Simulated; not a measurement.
## Energy of MgO along a shift of atoms along one path

System: MgO (P2₁, 8 atoms in the cell).
Method: DFT PBE, scalar-relativistic, plane waves, PAW, PAW set soft_1, no spin polarisation.

The 7 runs differ only in the geometry, by a shift of atoms along one path in a fixed cell. The shift s is measured from run 4: Mg4 moves along the Cartesian direction (0.00, 1.00, 0.00), and Mg1, Mg2, Mg3, O5, O6, O7 and O8 with it in fixed proportion. The structure derives from a Materials Project entry.

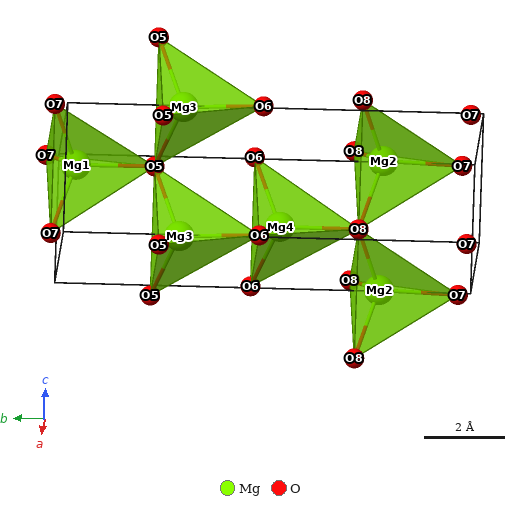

Figure 1. The structure of run 4 (polyhedral view of the cell of the calculation, set on other vectors, seen at an oblique angle; polyhedra are completed across the faces of the cell; atoms are numbered from 1 in the order of the input).

### Input of run 4
```yaml
crystal:
  lattice:
    - [3.2805263433, 0.0, 0.0]
    - [-1.6402631717, 2.8410191511, 0.0]
    - [0.0, 0.0, 10.5138967343]
  atoms:
    - { symbol: Mg, position: [0.2998021287, 0.6666666667, 0.9694906392] }
    - { symbol: Mg, position: [0.0233791275, 0.0, 0.2208211786] }
    - { symbol: Mg, position: [-0.0233791275, 0.0, 0.7208211786] }
    - { symbol: Mg, position: [0.7001978713, 0.3333333333, 0.4694906392] }
    - { symbol: O, position: [0.3080435406, 0.6666666667, 0.7800420079] }
    - { symbol: O, position: [0.0306745978, 0.0, 0.5296443544] }
    - { symbol: O, position: [-0.0306745978, 0.0, 0.0296443544] }
    - { symbol: O, position: [0.6919564594, 0.3333333333, 0.2800420079] }
basis:
  ecutwfc: 520.0
kpoints:
  mp_grid: { grid: [9, 9, 2] }
hamiltonian:
  xc: pbe
  pseudopotentials: { kind: paw, paw: { folder: soft_1 } }
scf:
  occupations: { method: gaussian, width: 0.05 }
output:
  forces: true
  stress: true
  eigenvalues: true
```

Command:
```bash
dft run input.yaml --threads 2 --pin off --max-ram 4096MiB --backend cpu --events-out ev --progress --plain --runs-dir out
```

Run 5 differs from it as follows:
```diff
-    - { symbol: Mg, position: [0.2998021287, 0.6666666667, 0.9694906392] }
-    - { symbol: Mg, position: [0.0233791275, 0.0, 0.2208211786] }
-    - { symbol: Mg, position: [-0.0233791275, 0.0, 0.7208211786] }
-    - { symbol: Mg, position: [0.7001978713, 0.3333333333, 0.4694906392] }
-    - { symbol: O, position: [0.3080435406, 0.6666666667, 0.7800420079] }
-    - { symbol: O, position: [0.0306745978, 0.0, 0.5296443544] }
-    - { symbol: O, position: [-0.0306745978, 0.0, 0.0296443544] }
-    - { symbol: O, position: [0.6919564594, 0.3333333333, 0.2800420079] }
+    - { symbol: Mg, position: [0.2804428787, 0.6279481667, 0.9694906392] }
+    - { symbol: Mg, position: [0.036877073, 0.0269958911, 0.2208211786] }
+    - { symbol: Mg, position: [-0.036877073, -0.0269958911, 0.7208211786] }
+    - { symbol: Mg, position: [0.7195571213, 0.3720518333, 0.4694906392] }
+    - { symbol: O, position: [0.2934424719, 0.6374645293, 0.7800420079] }
+    - { symbol: O, position: [0.0483845852, 0.0354199746, 0.5296443544] }
+    - { symbol: O, position: [-0.0483845852, -0.0354199746, 0.0296443544] }
+    - { symbol: O, position: [0.7065575281, 0.3625354707, 0.2800420079] }
```

### Results, with one run withheld

```csv
run,shift s of Mg4 (Å),"free energy per atom, from the lowest run given (meV)",pressure (GPa),gap on the mesh (eV),force along the path (eV/Å)
1,−0.3300,31.59,−0.83,3.21,1.247
2,−0.2200,16.00,−0.42,3.30,0.997
3,−0.1100,4.82,−0.17,3.38,0.606
4,0.0000,0.00,−0.09,3.42,0.071
5,0.1100,?,?,?,?
6,0.2200,17.25,−0.40,3.29,−1.404
7,0.3300,42.33,−0.66,3.14,−2.241
```

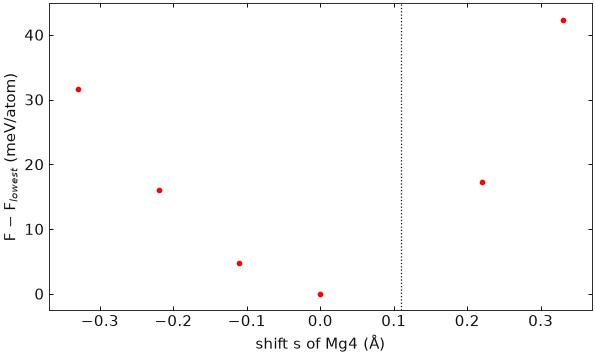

Figure 2. Free energy per atom of the runs given; the dotted line marks run 5.

Fit the runs given and predict run 5.

A cubic polynomial in the coordinate, fitted to the 6 runs given, misses them by at most 0.13 meV per atom. With x = s + 0.0183, it reads F = 0.38711 − 20.125 x + 326.43 x² + 222.51 x³ (meV per atom). At run 5 it gives 3.65 meV per atom, and the run itself gives 3.53. The slope of the fit gives a force −dF/ds of −0.597 eV/Å along the path (summed over the atoms that move), and the printed forces give −0.608 eV/Å. The fit has its minimum at s = 0.0116 Å. The gap on the mesh lies between 3.14 eV (run 7) and 3.42 eV (run 4); run 5 has 3.39 eV. These are gaps of this functional on this mesh, which can miss the band edges; they aren't the measured gap.

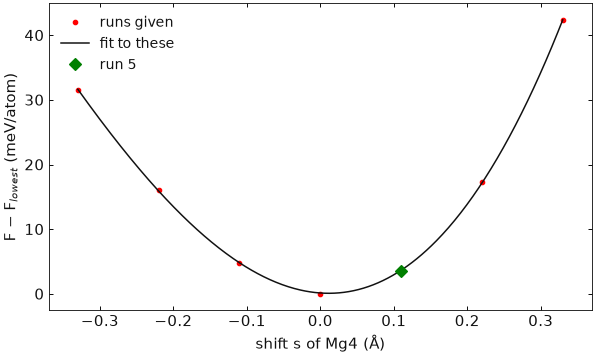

Figure 3. The fit and the withheld run.

### Output, shortened to warnings, some set-up lines, iterations and results (run 5)
```
Basis set: ecut = 520 eV, 2607 PW (Γ), exchange–correlation on 50×50×160 points (8 copies of the dense FFT grid, shifted against one another)
Symmetry: 2 space group operations
k-points: 82 of 162
Initial density: superposition of atomic densities (chi_scale 0.1, normalization cell, long waves kept (reshape's long-wave potential 0.00 eV rms))
[...]
SCF iter   1: F=—  HF=-9976.387198 eV  |F-HF|=—  |Δ(HF+E_count)|=         —  Δρ=6.85e-2  dr2=3.78e0  ethr=3.10e-3  ⟨swp⟩=6.5  Hψ=14828  notcnv=0  defer=3
SCF iter   2: F=—  HF=-9975.836555 eV  |F-HF|=—  |Δ(HF+E_count)|=   5.51e-1  Δρ=3.60e-2  dr2=1.26e0  ethr=3.10e-3  ⟨swp⟩=2.2  Hψ=6248  notcnv=0  defer=310
SCF iter   3: F=—  HF=-9975.799129 eV  |F-HF|=—  |Δ(HF+E_count)|=   3.74e-2  Δρ=6.20e-3  dr2=5.17e-2  ethr=1.97e-3  ⟨swp⟩=3.0  Hψ=5612  notcnv=0  defer=310
SCF iter   4: F=—  HF=-9975.813211 eV  |F-HF|=—  |Δ(HF+E_count)|=   1.41e-2  Δρ=1.57e-3  dr2=1.70e-3  ethr=8.07e-5  ⟨swp⟩=2.0  Hψ=4300  notcnv=0  defer=310
SCF iter   5: F=—  HF=-9975.815902 eV  |F-HF|=—  |Δ(HF+E_count)|=   2.69e-3  Δρ=4.31e-4  dr2=7.31e-5  ethr=2.66e-6  ⟨swp⟩=2.0  Hψ=5612  notcnv=0  defer=146
SCF iter   6: F=—  HF=-9975.816105 eV  |F-HF|=—  |Δ(HF+E_count)|=   2.04e-4  Δρ=1.08e-4  dr2=5.74e-6  ethr=1.14e-7  ⟨swp⟩=2.0  Hψ=5576  notcnv=0  defer=146
SCF iter   7: F=—  HF=-9975.816118 eV  |F-HF|=—  |Δ(HF+E_count)|=   1.27e-5  Δρ=3.57e-5  dr2=4.81e-7  ethr=8.98e-9  ⟨swp⟩=2.0  Hψ=5594  notcnv=0  defer=146
SCF iter   8: F=-9975.816118 eV  HF=-9975.816118 eV  |F-HF|=1.33e-8  |Δ(HF+E_count)|=   2.26e-7  Δρ=4.72e-6  dr2=1.79e-8  ethr=1.56e-10  ⟨swp⟩=9.9  Hψ=14576  notcnv=0
SCF 1 converged in 8 iterations: F = -9975.816118 eV  dr2 = 1.79e-8
SCF converged after 8 iterations
Free energy (F): -9975.816118 eV
Harris-Foulkes:  -9975.816118 eV  (|F-HF|=1.33e-8)
Internal energy: -9975.816118 eV  (E = F + TS)
E sigma→0 (E₀):  -9975.816118 eV
Fermi energy:    6.185177 eV
--- Per-component energies (eV) ---
  E_band       = -1365.245217
  E_kinetic    = 964.458561
  E_local      = -7898.887329  (includes V_loc(G=0)·N_el)
  E_nonlocal   = 988.574837
  E_hartree    = 2716.575221
  E_xc         = -398.664062
  E_vxc        = -510.269216  (∫ρ·V_xc dr)
  E_paw        = -1852.799717  (= ΣΔE_a)
  E_vpaw       = -342.274775  (= ΣTr[D̂ρ^β])
  E_aug_tail   = 0.000933  (compensation charges beyond the density's cutoff)
  E_ewald      = -4495.074563
  E_smearing   = -0.000000  (= −TS)
  E_closure    = -0.000000  (closes the sum)
  Σ components = -9975.816118   (vs F -9975.816118, Δ=0.00e0)
--- Forces (eV/Å), atoms counted from 1 ---
  atom   1  Mg     0.10054646     0.12515267    -0.03058682
  atom   2  Mg    -0.07198816    -0.08850661    -0.04675173
  atom   3  Mg     0.07198816     0.08850661    -0.04675173
  atom   4  Mg    -0.10054646    -0.12515267    -0.03058682
  atom   5  O      0.03869738     0.06178792     0.01244996
  atom   6  O     -0.05854326    -0.07688505     0.06495007
  atom   7  O      0.05854326     0.07688505     0.06495007
  atom   8  O     -0.03869738    -0.06178792     0.01244996
  max |Σ_I F_I| component: 1.23e-4 eV/Å
--- Stress (GPa, compression-positive) ---
       -1.263284      -1.256691       0.000000
       -1.256692       0.825681       0.000000
        0.000000       0.000000      -0.119289
  P = ⅓ Tr σ = -0.1856 GPa (-1.856 kbar)
```

Cost: 7 timed runs behind this (PBE single point; inputs of 8 atoms) took 32 to 33 s of wall time each (median 32 s), on 2 threads of Arm Neoverse N1. The hosts were shared, so the times are rough. The program was a development build.
